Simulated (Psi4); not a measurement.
**SVWN5/cc-pVTZ run of BrF (SMILES FBr)**

What is the vertical ionisation energy of BrF at SVWN5/cc-pVTZ? Input form: a Python script.

Program for the calculation: Psi4 1.11.

2 further runs of the same task are left out: 2 that didn't finish.

**What was measured.**

NIST CCCBDB quotes, for the gas: dipole moment 1.42 D.

How close the calculation comes is told below.

## 1. The molecule

BrF: 2 atoms, total charge 0, spin state singlet. SMILES: `FBr`. Geometry: relaxed at PBE0-D4/def2-TZVP.

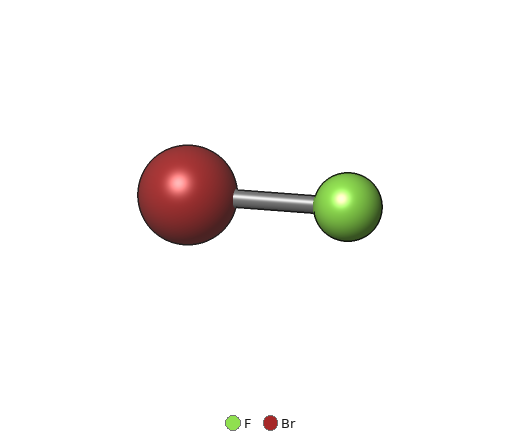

The structure, seen from a chosen angle (fluorine green, bromine red).

## 2. Energy and forces at SVWN5/cc-pVTZ

The input, calc.py:

```python
import psi4

psi4.set_memory('2200 MB')
psi4.set_num_threads(1)
psi4.set_output_file('psi4.out', False)

molecule = psi4.geometry("""
F      0.000000     0.000000     0.023210
Br     0.000000     0.000000     1.776730
symmetry c1
""")

psi4.set_options({
    'basis': 'cc-pVTZ',
    'puream': True,
    'e_convergence': 1e-09,
    'd_convergence': 1e-08,
    'scf_type': 'pk',
    'dft_radial_points': 99,
    'dft_spherical_points': 590,
})

e, wfn = psi4.gradient("scf", dft_functional={"name": "SVWN5", "x_functionals": {"LDA_X": {}}, "c_functionals": {"LDA_C_VWN": {}}}, return_wfn=True)
print('gradient / Eh bohr^-1')
print(e.np.round(6))
print(f'energy = {wfn.energy():.10f} Eh')
```

On the command line:

```sh
$ python calc.py
```

psi4.out:

```text
[...]
  Running in c1 symmetry.
[...]
  Nuclear repulsion =   95.060690132447888
[...]
  Multiplicity = 1
[...]
  Nalpha       = 22
  Nbeta        = 22
[...]
    Number of basis functions: 73
[...]
   @RKS iter   1: -2669.60432854253986   -1.24879e+00   1.59497e-02 ADIIS/DIIS
[...]
   @RKS iter  10: -2669.84471789405825   -1.90994e-11   6.30523e-09 DIIS
[...]
    Orbital Energies [Eh]
    ---------------------
    Doubly Occupied:
       1A   -480.272927     2A    -61.803770     3A    -55.782886
       4A    -55.774698     5A    -55.774698     6A    -24.126769
       7A     -8.448221     8A     -6.353898     9A     -6.329774
      10A     -6.329774    11A     -2.575655    12A     -2.569417
      13A     -2.569417    14A     -2.551770    15A     -2.551770
      16A     -1.108235    17A     -0.735681    18A     -0.476385
      19A     -0.409514    20A     -0.409514    21A     -0.274204
      22A     -0.274204
[...]
  @RKS Final Energy: -2669.84471789405825
   => Energetics <=
    Nuclear Repulsion Energy =             95.0606901324478883
    One-Electron Energy =               -3908.9153358903495246
    Two-Electron Energy =                1241.4987315982718883
    DFT Exchange-Correlation Energy =     -97.4888037344283447
    Empirical Dispersion Energy =           0.0000000000000000
    VV10 Nonlocal Energy =                  0.0000000000000000
    Total Energy =                      -2669.8447178940582489
[...]
 Multipole Moments:
 ------------------------------------------------------------------------------------
     Multipole            Electronic (a.u.)      Nuclear  (a.u.)        Total (a.u.)
 ------------------------------------------------------------------------------------
 L = 1.  Multiply by 2.5417464519 to convert [e a0] to [Debye]
 Dipole X            :          0.0000000            0.0000000            0.0000000
 Dipole Y            :         -0.0000000            0.0000000           -0.0000000
 Dipole Z            :          2.0368527           -1.5337389            0.5031138
 Magnitude           :                                                    0.5031138
[...]
  -Total Gradient:
     Atom            X                  Y                   Z
    ------   -----------------  -----------------  -----------------
       1        0.000000000000    -0.000000000000     0.001620613991
       2       -0.000000000001    -0.000000000000    -0.001610889465
[...]
```

Standard output:

```text
gradient / Eh bohr^-1
[[ 0.       -0.        0.001621]
 [-0.       -0.       -0.001611]]
energy = -2669.8447178941 Eh
```

Run time: 2 min. Hardware: 1 thread of Intel Xeon at 2.50GHz (Skylake/Cascade Lake), shared host; peak memory 1.1 GiB.

## 3. The doublet cation at the same level

The input, brf.py:

```python
import psi4

psi4.set_memory(2200000000)
psi4.set_num_threads(1)
psi4.core.set_output_file('run.log', False)

geom = psi4.geometry("""
1 2
F      0.000000     0.000000     0.023210
Br     0.000000     0.000000     1.776730
symmetry c1
""")

psi4.set_options({
    'basis': 'cc-pVTZ',
    'reference': 'uks',
    'puream': True,
    'e_convergence': 1e-09,
    'd_convergence': 1e-06,
    'scf_type': 'pk',
    'dft_radial_points': 99,
    'dft_spherical_points': 590,
    'maxiter': 150,
    'level_shift': 0.3,
    'level_shift_cutoff': 1e-09,
})

result, w = psi4.gradient('scf', dft_functional={"name": "SVWN5", "x_functionals": {"LDA_X": {}}, "c_functionals": {"LDA_C_VWN": {}}}, return_wfn=True)
print('gradient / Eh bohr^-1')
print(result.np.round(6))
print(f'energy = {w.energy():.10f} Eh')
```

On the command line:

```sh
$ python brf.py
```

run.log:

```text
[...]
  Running in c1 symmetry.
[...]
  Nuclear repulsion =   95.060690132447888
[...]
  Multiplicity = 2
[...]
  Nalpha       = 22
  Nbeta        = 21
[...]
    Number of basis functions: 73
[...]
   @UKS iter   1: -2669.24982147312721   -8.94279e-01   1.41826e-02 DIIS/ADIIS/SHIFT
[...]
   @UKS iter  10: -2669.41050926830076   -9.15861e-10   1.69377e-07 DIIS/SHIFT
[...]
   @S^2 Observed:                7.508743564E-01
[...]
    Orbital Energies [Eh]
    ---------------------
    Alpha Occupied:
       1A   -480.660589     2A    -62.187633     3A    -56.165850
       4A    -56.163765     5A    -56.156651     6A    -24.486461
       7A     -8.830487     8A     -6.731613     9A     -6.724146
      10A     -6.704925    11A     -2.957825    12A     -2.957099
      13A     -2.942805    14A     -2.937631    15A     -2.934249
      16A     -1.446617    17A     -1.093828    18A     -0.809496
      19A     -0.755337    20A     -0.731743    21A     -0.637937
      22A     -0.603303
    Alpha Virtual:
      23A     -0.202853    24A      0.225187    25A      0.254869
[...]
  @UKS Final Energy: -2669.41050926830076
   => Energetics <=
    Nuclear Repulsion Energy =             95.0606901324478883
    One-Electron Energy =               -3892.8597592180994980
    Two-Electron Energy =                1225.4985988533753698
    DFT Exchange-Correlation Energy =     -97.1100390360242471
    Empirical Dispersion Energy =           0.0000000000000000
    VV10 Nonlocal Energy =                  0.0000000000000000
    Total Energy =                      -2669.4105092683007570
[...]
 Multipole Moments:
 ------------------------------------------------------------------------------------
     Multipole            Electronic (a.u.)      Nuclear  (a.u.)        Total (a.u.)
 ------------------------------------------------------------------------------------
 L = 1.  Multiply by 2.5417464519 to convert [e a0] to [Debye]
 Dipole X            :         -0.0000000            0.0000000           -0.0000000
 Dipole Y            :          0.0000000            0.0000000            0.0000000
 Dipole Z            :          2.0690203           -1.5337389            0.5352814
 Magnitude           :                                                    0.5352814
[...]
  -Total Gradient:
     Atom            X                  Y                   Z
    ------   -----------------  -----------------  -----------------
       1        0.000000000000    -0.000000000000    -0.040526223018
       2       -0.000000000000    -0.000000000001     0.040535913558
[...]
```

On the terminal:

```text
gradient / Eh bohr^-1
[[ 0.       -0.       -0.040526]
 [-0.       -0.        0.040536]]
energy = -2669.4105092683 Eh
```

It took 2.4 min on 1 thread of Intel Xeon at 2.50GHz (Skylake/Cascade Lake), shared host; peak memory 1.1 GiB.

## 4. What came out

At SVWN5/cc-pVTZ:

```
                                          quantity           value
                         singlet BrF: total energy  -2669.84472 Eh
                        singlet BrF: dipole moment          1.28 D
                          singlet BrF: HOMO energy        -7.46 eV
                          singlet BrF: LUMO energy        -4.68 eV
                        singlet BrF: HOMO–LUMO gap         2.79 eV
             singlet BrF: largest force on an atom      0.083 eV/Å
                      doublet cation: total energy  -2669.41051 Eh
doublet cation: HOMO energy (highest over α and β)       -16.09 eV
                              doublet cation: ⟨S²⟩           0.751
          doublet cation: largest force on an atom      2.084 eV/Å
vertical ionisation energy (to the doublet cation)       11.815 eV
```

**Reading.** Removing an electron at fixed nuclei costs 11.82 eV (1140 kJ/mol). −ε(HOMO) before ionisation, 7.46 eV, is 4.35 eV below this ionisation energy. At SVWN5/cc-pVTZ: The measured dipole moment is 1.42 D (NIST CCCBDB); the computed value is 0.14 D (10 %) too low.
